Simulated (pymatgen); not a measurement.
# Two forms of C₃Sb₂N₆ told apart by their powder lines

C₃Sb₂N₆ is shown here in two structures: trigonal R3̄c with a = 6.880 Å and c = 29.052 Å, and monoclinic C2/m with a = 14.846 Å, b = 3.858 Å, c = 5.247 Å and β = 97.0°; both cells were computed by DFT. Both are simulations from the crystal structure: Cr Kα radiation (2.2910 Å), from 5° to 75°, kinematic theory, B factors of 0.4 to 0.9 Å². Lines under 1 % of the strongest are left out.

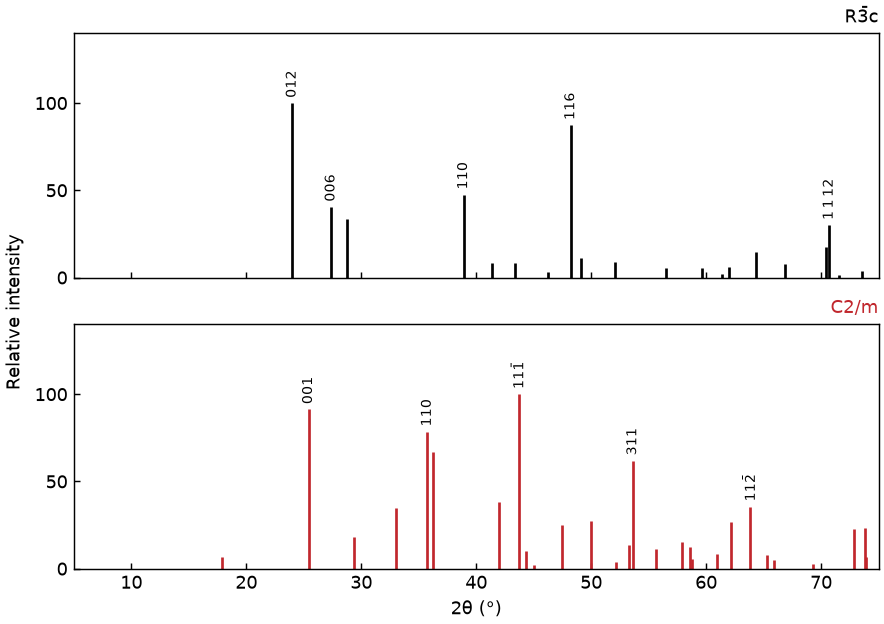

A line at 23.99° (100 %) points to R3̄c: C2/m has none within 0.6° of it. A line at 25.41° (91 %) points to C2/m: R3̄c has none within 0.6° of it. The R3̄c form takes 18.0 Å³ an atom, the C2/m form 13.6 Å³. The simulation doesn't tell which of the two is stable.

Measured cost of the runs behind these results (pymatgen, X-ray powder pattern, Sb2C3N6): 2 runs, 3.1 to 3.4 s each, on 1 thread of AMD EPYC 7R43 (Zen 3), shared host.
